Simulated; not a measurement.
# SiH4O (singlet): one geometry, many settings at scale of all distances = 1.742

What do other methods and options give for SiH4O (singlet) at this geometry, and how long do they take?

The runs use an electronic-structure code, Gaussian basis; the settings change from run to run.

25 further runs of the same task are left out: 24 that didn't finish, 1 set aside as unsound or not needed.

## (1) The geometry

The geometry derives from a PBE0/def2-TZVP stationary point (not a proven minimum). All distances are scaled together.

6 atoms, charge 0, spin multiplicity 1.

Atoms are counted from 1 here; the program's logs count them from 0.

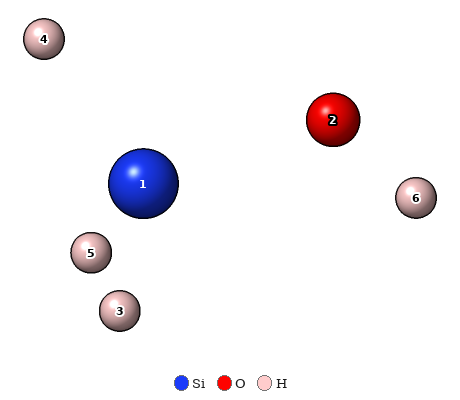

The structure; silicon blue, oxygen red, hydrogen pink; atoms are numbered from 1 in the order of the file.

Geometry (Å):

```xyz
6
H4OSi
Si    0.0000   -0.0432    0.9755
O     0.0000    0.1683   -1.8873
H     2.0966   -1.3000    1.8426
H     0.0000    2.3780    1.8639
H    -2.0966   -1.3000    1.8426
H     0.0000   -1.2451   -2.7731
```

## (2) CCSD(T) on RHF/def2-SVP

File in.yaml:

```yaml
crystal:
  periodic: [false, false, false]
  atoms:
    - {symbol: Si, position_ang: [0.000000, -0.043230, 0.975532]}
    - {symbol: O, position_ang: [0.000000, 0.168307, -1.887346]}
    - {symbol: H, position_ang: [2.096608, -1.299975, 1.842623]}
    - {symbol: H, position_ang: [0.000000, 2.378030, 1.863867]}
    - {symbol: H, position_ang: [-2.096608, -1.299975, 1.842623]}
    - {symbol: H, position_ang: [0.000000, -1.245105, -2.773067]}
basis:
  gaussian: {orbitals: def2-SVP, fitting: {mean_field: def2-universal-jkfit}}
magnetization: {spin_polarized: false}
hamiltonian: {pseudopotentials: {relativity: none}}
correlation: {method: ccsd_t, electrons: valence}
```

Run with:

```console
$ dft run in.yaml --threads 1 --pin off --events-out ev --progress --plain --max-ram 2393MiB
```

Output, shortened:

```text
Functional definition: HF
  name "HF"
  cite "Fock, Z. Phys. 61, 126 (1930) doi:10.1007/BF01340294"
  parent pbe
[...]
277 factors; integrals over basis functions are off by at most 5.7e-1 eV
[...]
mean field -9938.90389708 eV, -365.2479813866 hartree, gradient 1.4e-6 eV, S^2 0.000000; 2 other end points of the search recorded, 0 dependent functions left out; unrestricted orbitals would lower it
[...]
unrestricted determinant -9945.77219634 eV, -365.5003867289 hartree, S^2 3.1244
6 core orbitals not correlated: weight in the atoms' cores, before any rotation towards them, 1.000 or more for the frozen orbitals, at most 0.000 for the correlated occupied ones
reference -9938.90389708 eV, -365.2479813866 hartree; 7, 7 occupied and 39, 39 virtual orbitals, 277 factors
second order -11.37094245 eV of doubles, -0.00000000 eV of singles
cycle   1  -10.88257684 eV  change    4.9e-1 eV  update   3.2e-1
[...]
cycle  19  -12.94269451 eV  change   -2.7e-6 eV  update   1.2e-5
perturbative correction -1.39460976 eV, -0.0512509635 hartree
Total energy: -9953.24120136 eV, -365.7748676007 hartree
```

Wall time 4.1 s (1 thread of Arm Neoverse V1, shared host).

From the report: correlation -14.3373 eV; T1 0.060; largest double amplitude 0.22.

## (3) MP2 on UHF/cc-pVDZ

in.yaml, as its differences from that of step 2:

```diff
@@ -10,5 +10,4 @@
 basis:
-  gaussian: {orbitals: def2-SVP, fitting: {mean_field: def2-universal-jkfit}}
-magnetization: {spin_polarized: false}
-hamiltonian: {pseudopotentials: {relativity: none}}
-correlation: {method: ccsd_t, electrons: valence}
+  gaussian: {orbitals: cc-pVDZ}
+magnetization: {spin_polarized: true, initial_magnetization: 0}
+correlation: {method: mp2, electrons: outside_noble_gas}
```

Same command.

Output, shortened:

```text
Functional definition: HF
  name "HF"
  cite "Fock, Z. Phys. 61, 126 (1930) doi:10.1007/BF01340294"
  parent pbe
[...]
492 factors; integrals over basis functions are off by at most 1.1e-3 eV
[...]
mean field -9950.37769232 eV, -365.6696355845 hartree, gradient 1.7e-6 eV, S^2 3.119783; 18 other end points of the search recorded, 0 dependent functions left out
6 core orbitals not correlated: weight in the atoms' cores, before any rotation towards them, 1.000 or more for the frozen orbitals, at most 0.000 for the correlated occupied ones
reference -9950.37769232 eV, -365.6696355845 hartree; 7, 7 occupied and 39, 39 virtual orbitals, 492 factors
second order -4.78280511 eV of doubles, -0.00000000 eV of singles
Total energy: -9955.16049742 eV, -365.8454004302 hartree
```

It took 3.7 s on 1 thread of Arm Neoverse V1, shared host.

From the report: ⟨S²⟩ of the determinant 3.120 (pure singlet: 0.00). The determinant is far from a pure spin state, so its energy mixes those of several spin states (harmless only where they are near-degenerate, as at dissociation).

## (4) BCCD(T) on RHF/cc-pVDZ

in.yaml, as its differences from that of step 3:

```diff
@@ -11,3 +11,5 @@
   gaussian: {orbitals: cc-pVDZ}
-magnetization: {spin_polarized: true, initial_magnetization: 0}
-correlation: {method: mp2, electrons: outside_noble_gas}
+magnetization: {spin_polarized: false}
+hamiltonian: {pseudopotentials: {relativity: none}}
+correlation: {method: bccd_t, electrons: valence}
+scf: {lower_state_search: full}
```

Same command.

Output, shortened:

```text
Functional definition: HF
  name "HF"
  cite "Fock, Z. Phys. 61, 126 (1930) doi:10.1007/BF01340294"
  parent pbe
[...]
492 factors; integrals over basis functions are off by at most 1.1e-3 eV
[...]
mean field -9943.52982854 eV, -365.4179812322 hartree, gradient 2.9e-6 eV, S^2 0.000000; 1 other end points of the search recorded, 0 dependent functions left out; unrestricted orbitals would lower it
[...]
unrestricted determinant -9950.37769232 eV, -365.6696355845 hartree, S^2 3.1198
6 core orbitals not correlated: weight in the atoms' cores, before any rotation towards them, 1.000 or more for the frozen orbitals, at most 0.000 for the correlated occupied ones
reference -9943.52982854 eV, -365.4179812322 hartree; 7, 7 occupied and 39, 39 virtual orbitals, 492 factors
second order -11.49239054 eV of doubles, -0.00000000 eV of singles
cycle   1  -10.84283693 eV  change    6.3e-1 eV  update   3.2e-1
[...]
cycle  26  -12.92756188 eV  change    3.6e-6 eV  update   6.5e-6
perturbative correction -1.41508042 eV, -0.0520032462 hartree
WARN: these amplitudes may be one of several solutions (largest doubles amplitude 0.21, level shift 0.03 eV)
Total energy: -9957.87247084 eV, -365.9450636149 hartree
```

Run time: 9.5 s. Hardware: 1 thread of Arm Neoverse V1, shared host.

From the report: correlation -14.3426 eV; largest double amplitude 0.21. The report flags that the cluster equations may have other roots.

## (5) HF/cc-pVDZ

in.yaml, as its differences from that of step 4:

```diff
@@ -12,4 +12,4 @@
 magnetization: {spin_polarized: false}
-hamiltonian: {pseudopotentials: {relativity: none}}
-correlation: {method: bccd_t, electrons: valence}
-scf: {lower_state_search: full}
+hamiltonian: {xc: hf}
+scf: {lower_state_search: light}
+output: {forces: true, orbitals: {seedname: orbitals}}
```

Same command.

Output, shortened:

```text
Functional definition: HF
  name "HF"
  cite "Fock, Z. Phys. 61, 126 (1930) doi:10.1007/BF01340294"
  parent pbe
[...]
492 factors; integrals over basis functions are off by at most 1.1e-3 eV
[...]
mean field -9943.52982854 eV, -365.4179812322 hartree, gradient 1.7e-5 eV, S^2 0.000000; 1 other end points of the search recorded, 0 dependent functions left out
[...]
reference -9943.52982854 eV, -365.4179812322 hartree; 13, 13 occupied and 39, 39 virtual orbitals, 492 factors
Total energy: -9943.52982854 eV, -365.4179812322 hartree
Atom 0 at     0.000000    -0.043230     0.975532 Å, force    -0.000000    -0.054193    -0.127772 eV/Å
Atom 1 at     0.000000     0.168307    -1.887346 Å, force     0.000000    -4.884381    -0.206990 eV/Å
Atom 2 at     2.096608    -1.299975     1.842623 Å, force    -2.297452     1.391998    -1.033906 eV/Å
Atom 3 at     0.000000     2.378030     1.863867 Å, force     0.000000    -2.701346    -1.068845 eV/Å
Atom 4 at    -2.096608    -1.299975     1.842623 Å, force     2.297452     1.391998    -1.033906 eV/Å
Atom 5 at     0.000000    -1.245105    -2.773067 Å, force    -0.000000     4.855924     3.471418 eV/Å
Dipole moment:     0.000000    -0.235890     0.641024 e Å
```

It took 0.57 s on 1 thread of Arm Neoverse V1, shared host.

## (6) MRCISD+Q(4,3)/6-31G

in.yaml, as its differences from that of step 5:

```diff
@@ -10,6 +10,4 @@
 basis:
-  gaussian: {orbitals: cc-pVDZ}
-magnetization: {spin_polarized: false}
-hamiltonian: {xc: hf}
-scf: {lower_state_search: light}
-output: {forces: true, orbitals: {seedname: orbitals}}
+  gaussian: {orbitals: 6-31G}
+correlation: {method: fic_mrcisd_q, electrons: valence, active_space: {window: {electrons: 4, orbitals: 3}, states: [{multiplicity: 1, weights: [1, 1, 1]}, {multiplicity: 3, weights: [1]}]}}
+accuracy: high
```

Launched as before.

Output:

```text
Functional definition: HF
  name "HF"
  cite "Fock, Z. Phys. 61, 126 (1930) doi:10.1007/BF01340294"
  parent pbe
  exchange = exact_x
  correlation = 0
625 factors; integrals over basis functions are off by at most 4.5e-9 eV
mean field evaluation 1: about -9933.5649 eV, gradient 5.2e1 eV
mean field evaluation 2: about -9933.5643 eV, gradient 5.2e1 eV
mean field evaluation 4: about -9939.6475 eV, gradient 2.5e1 eV
mean field evaluation 8: about -9942.1069 eV, gradient 9.0e-1 eV
mean field evaluation 16: about -9942.1192 eV, gradient 9.6e-7 eV
mean field evaluation 32: about -9942.0801 eV, gradient 1.8e0 eV
mean field evaluation 64: about -9937.2433 eV, gradient 1.0e1 eV
mean field -9942.11916348 eV, -365.3661402474 hartree, gradient 3.3e-8 eV, S^2 0.000000; 3 other end points of the search recorded, 0 dependent functions left out; unrestricted orbitals would lower it
[... 1 line left out ...]
state -9944.95010687 eV, -365.4701754983 hartree
state -9942.15938569 eV, -365.3676183863 hartree
state -9940.61822888 eV, -365.3109819182 hartree
contracted CI cycle   1: correlation 0.00000000 eV, 0.0000000000 hartree, residual 1.83e1 eV
contracted CI cycle   2: correlation -5.91915157 eV, -0.2175248082 hartree, residual 4.83e0 eV
contracted CI cycle   3: correlation -6.52537187 eV, -0.2398029933 hartree, residual 2.00e0 eV
contracted CI cycle   4: correlation -6.61450734 eV, -0.2430786611 hartree, residual 6.81e-1 eV
contracted CI cycle   5: correlation -6.62596016 eV, -0.2434995448 hartree, residual 2.71e-1 eV
contracted CI cycle   6: correlation -6.62797923 eV, -0.2435737439 hartree, residual 1.07e-1 eV
contracted CI cycle   7: correlation -6.62830128 eV, -0.2435855791 hartree, residual 4.82e-2 eV
contracted CI cycle   8: correlation -6.62836450 eV, -0.2435879024 hartree, residual 2.14e-2 eV
contracted CI cycle   9: correlation -6.62837824 eV, -0.2435884074 hartree, residual 9.73e-3 eV
contracted CI cycle  10: correlation -6.62838081 eV, -0.2435885019 hartree, residual 4.22e-3 eV
contracted CI cycle  11: correlation -6.62838134 eV, -0.2435885215 hartree, residual 2.04e-3 eV
contracted CI cycle  12: correlation -6.62838145 eV, -0.2435885256 hartree, residual 1.02e-3 eV
contracted CI cycle  13: correlation -6.62838148 eV, -0.2435885267 hartree, residual 5.04e-4 eV
contracted CI cycle  14: correlation -6.62838149 eV, -0.2435885269 hartree, residual 2.87e-4 eV
contracted CI cycle  15: correlation -6.62838149 eV, -0.2435885270 hartree, residual 1.59e-4 eV
contracted CI cycle  16: correlation -6.62838149 eV, -0.2435885271 hartree, residual 8.29e-5 eV
contracted CI cycle  17: correlation -6.62838150 eV, -0.2435885271 hartree, residual 3.77e-5 eV
contracted CI cycle  18: correlation -6.62838150 eV, -0.2435885271 hartree, residual 1.90e-5 eV
contracted CI cycle  19: correlation -6.62838150 eV, -0.2435885271 hartree, residual 1.02e-5 eV
contracted CI cycle  20: correlation -6.62838150 eV, -0.2435885271 hartree, residual 5.76e-6 eV
contracted CI cycle  21: correlation -6.62838150 eV, -0.2435885271 hartree, residual 2.65e-6 eV
contracted CI cycle  22: correlation -6.62838150 eV, -0.2435885271 hartree, residual 1.19e-6 eV
contracted CI cycle  23: correlation -6.62838150 eV, -0.2435885271 hartree, residual 5.54e-7 eV
contracted CI cycle  24: correlation -6.62838150 eV, -0.2435885271 hartree, residual 2.57e-7 eV
state -9944.95010687 eV, -365.4701754983 hartree; corrected -9953.28521003 eV, -365.7764848896 hartree
contracted CI cycle   1: correlation 0.00000000 eV, 0.0000000000 hartree, residual 1.90e1 eV
contracted CI cycle   2: correlation -6.87469683 eV, -0.2526404485 hartree, residual 5.48e0 eV
contracted CI cycle   3: correlation -7.66830193 eV, -0.2818048983 hartree, residual 2.06e0 eV
contracted CI cycle   4: correlation -7.77933902 eV, -0.2858854360 hartree, residual 7.19e-1 eV
contracted CI cycle   5: correlation -7.79239024 eV, -0.2863650596 hartree, residual 2.66e-1 eV
contracted CI cycle   6: correlation -7.79457185 eV, -0.2864452320 hartree, residual 1.01e-1 eV
[... 155 lines left out ...]
contracted CI cycle   7: correlation -8.34590742 eV, -0.3067064406 hartree, residual 1.20e-1 eV
contracted CI cycle   8: correlation -8.34635594 eV, -0.3067229236 hartree, residual 5.53e-2 eV
contracted CI cycle   9: correlation -8.34645708 eV, -0.3067266403 hartree, residual 2.87e-2 eV
contracted CI cycle  10: correlation -8.34648515 eV, -0.3067276718 hartree, residual 1.70e-2 eV
contracted CI cycle  11: correlation -8.34649528 eV, -0.3067280440 hartree, residual 8.84e-3 eV
contracted CI cycle  12: correlation -8.34649773 eV, -0.3067281339 hartree, residual 3.79e-3 eV
contracted CI cycle  13: correlation -8.34649813 eV, -0.3067281490 hartree, residual 1.66e-3 eV
contracted CI cycle  14: correlation -8.34649823 eV, -0.3067281526 hartree, residual 8.99e-4 eV
contracted CI cycle  15: correlation -8.34649826 eV, -0.3067281536 hartree, residual 4.35e-4 eV
contracted CI cycle  16: correlation -8.34649827 eV, -0.3067281538 hartree, residual 2.32e-4 eV
contracted CI cycle  17: correlation -8.34649827 eV, -0.3067281539 hartree, residual 1.33e-4 eV
contracted CI cycle  18: correlation -8.34649827 eV, -0.3067281539 hartree, residual 8.02e-5 eV
contracted CI cycle  19: correlation -8.34649827 eV, -0.3067281539 hartree, residual 3.82e-5 eV
contracted CI cycle  20: correlation -8.34649827 eV, -0.3067281539 hartree, residual 1.66e-5 eV
contracted CI cycle  21: correlation -8.34649827 eV, -0.3067281539 hartree, residual 6.72e-6 eV
contracted CI cycle  22: correlation -8.34649827 eV, -0.3067281539 hartree, residual 2.77e-6 eV
contracted CI cycle  23: correlation -8.34649827 eV, -0.3067281539 hartree, residual 1.15e-6 eV
contracted CI cycle  24: correlation -8.34649827 eV, -0.3067281539 hartree, residual 5.04e-7 eV
contracted CI cycle  25: correlation -8.34649827 eV, -0.3067281539 hartree, residual 2.26e-7 eV
contracted CI cycle  26: correlation -8.34649827 eV, -0.3067281539 hartree, residual 1.05e-7 eV
state -9940.47829190 eV, -365.3058393291 hartree; corrected -9952.51752452 eV, -365.7482729674 hartree
state -9943.44807899 eV, -365.4149769916 hartree
contracted CI cycle   1: correlation 0.00000000 eV, 0.0000000000 hartree, residual 1.99e1 eV
contracted CI cycle   2: correlation -6.38273073 eV, -0.2345610281 hartree, residual 5.22e0 eV
contracted CI cycle   3: correlation -7.12319523 eV, -0.2617725963 hartree, residual 2.29e0 eV
contracted CI cycle   4: correlation -7.24915091 eV, -0.2664013822 hartree, residual 9.92e-1 eV
contracted CI cycle   5: correlation -7.27873403 eV, -0.2674885420 hartree, residual 4.41e-1 eV
contracted CI cycle   6: correlation -7.28505554 eV, -0.2677208531 hartree, residual 2.15e-1 eV
contracted CI cycle   7: correlation -7.28671652 eV, -0.2677818931 hartree, residual 1.21e-1 eV
contracted CI cycle   8: correlation -7.28714516 eV, -0.2677976452 hartree, residual 5.12e-2 eV
contracted CI cycle   9: correlation -7.28722897 eV, -0.2678007253 hartree, residual 2.28e-2 eV
contracted CI cycle  10: correlation -7.28724812 eV, -0.2678014291 hartree, residual 1.20e-2 eV
contracted CI cycle  11: correlation -7.28725346 eV, -0.2678016251 hartree, residual 6.74e-3 eV
contracted CI cycle  12: correlation -7.28725506 eV, -0.2678016841 hartree, residual 3.60e-3 eV
contracted CI cycle  13: correlation -7.28725546 eV, -0.2678016987 hartree, residual 1.76e-3 eV
contracted CI cycle  14: correlation -7.28725556 eV, -0.2678017023 hartree, residual 8.39e-4 eV
contracted CI cycle  15: correlation -7.28725558 eV, -0.2678017030 hartree, residual 3.93e-4 eV
contracted CI cycle  16: correlation -7.28725558 eV, -0.2678017032 hartree, residual 1.74e-4 eV
contracted CI cycle  17: correlation -7.28725558 eV, -0.2678017032 hartree, residual 8.54e-5 eV
contracted CI cycle  18: correlation -7.28725558 eV, -0.2678017032 hartree, residual 3.89e-5 eV
contracted CI cycle  19: correlation -7.28725558 eV, -0.2678017032 hartree, residual 1.63e-5 eV
contracted CI cycle  20: correlation -7.28725558 eV, -0.2678017032 hartree, residual 6.92e-6 eV
contracted CI cycle  21: correlation -7.28725558 eV, -0.2678017032 hartree, residual 3.14e-6 eV
contracted CI cycle  22: correlation -7.28725558 eV, -0.2678017032 hartree, residual 1.47e-6 eV
contracted CI cycle  23: correlation -7.28725558 eV, -0.2678017032 hartree, residual 6.32e-7 eV
contracted CI cycle  24: correlation -7.28725558 eV, -0.2678017032 hartree, residual 2.78e-7 eV
state -9943.44807899 eV, -365.4149769916 hartree; corrected -9952.85486734 eV, -365.7606700873 hartree
state -9944.95010687 eV, -365.4701754983 hartree; corrected -9953.28521003 eV, -365.7764848896 hartree
state -9942.15938569 eV, -365.3676183863 hartree; corrected -9953.05346910 eV, -365.7679685674 hartree
state -9940.61822888 eV, -365.3109819182 hartree; corrected -9954.52085847 eV, -365.8218941321 hartree
state -9944.98688245 eV, -365.4715269757 hartree; corrected -9953.29786063 eV, -365.7769497906 hartree
Total energy: -9953.53934956 eV, -365.7858243449 hartree
```

It took 3.8 s on 1 thread of Arm Neoverse V1, shared host.

From the report: 9 determinants; active occupations (of the averaged states) 1.61, 1.25, 1.14.

(Continued in part 2 of 2.)
